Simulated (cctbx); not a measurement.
# Measured and computed structure factors of Si

Si (space group Fd3̄m, No. 227), a = 5.431 Å. The computed values come from a density by PBE in GPAW (a 700 eV cutoff and 8 × 8 × 8 k-points); “free atoms” stands for superposed spherical atoms, computed with PBE as well. The measured values come from room-temperature X-ray structure factors of silicon single crystals, accurate to a few thousandths of an electron; calculated values are damped with B = 0.4668 Å², as in that paper (as tabulated by J. R. Trail and D. M. Bird, arXiv:0909.5488 (1999), from Zuo and co-workers' compilation). Values are per atom (the cell's value over the absolute value of its phase sum, or over the number of atoms where that sum is zero).

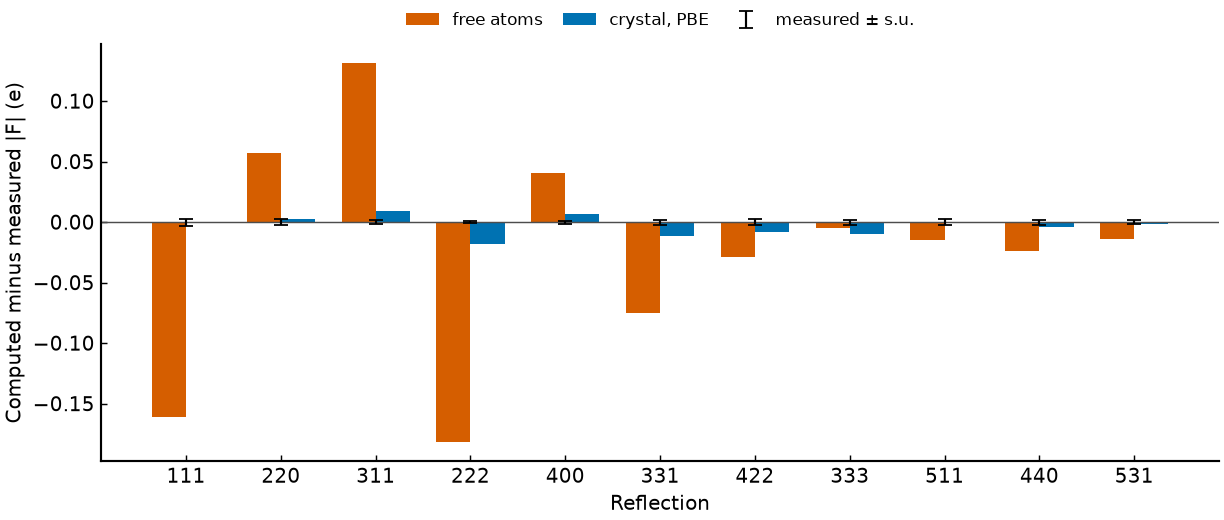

```
reflection      measured (e)  free atoms (e)  crystal (e)
       111  10.6025 ± 0.0029          10.441       10.603
       220   8.3881 ± 0.0022           8.446        8.391
       311   7.6814 ± 0.0019           7.813        7.690
       222     0.182 ± 0.001           0.000        0.164
       400   6.9958 ± 0.0012           7.037        7.002
       331    6.7264 ± 0.002           6.651        6.715
       422   6.1123 ± 0.0022           6.083        6.104
       333   5.7806 ± 0.0021           5.776        5.771
       511   5.7906 ± 0.0027           5.776        5.791
       440    5.3324 ± 0.002           5.309        5.329
       531   5.0655 ± 0.0017           5.052        5.064
```

Summed over the reflections shown, the free atoms miss the measurement by 1.1 % and the crystal's density by 0.10 %. Bonding explains most of this misfit. The largest miss of the computed density is on 222: 0.164 e against 0.182 ± 0.001 e measured.

Wall times in the study that this comes from, which may hold more runs than are used here (Si), on shared hosts:

| program | run | level | atoms | k-mesh | cutoff | hardware | wall time |
| --- | --- | --- | --- | --- | --- | --- | --- |
| GPAW | SCF and density | PBE | 2 | 8×8×8 | 700 eV | 4 MPI ranks of Arm Neoverse V1 | 5.5 s |
| cctbx | structure factors | – | – | – | – | 1 thread of Arm Neoverse V1 | 0.28 s |

Each time is that of one step. Some steps read the files of earlier runs, which need not all be listed here.
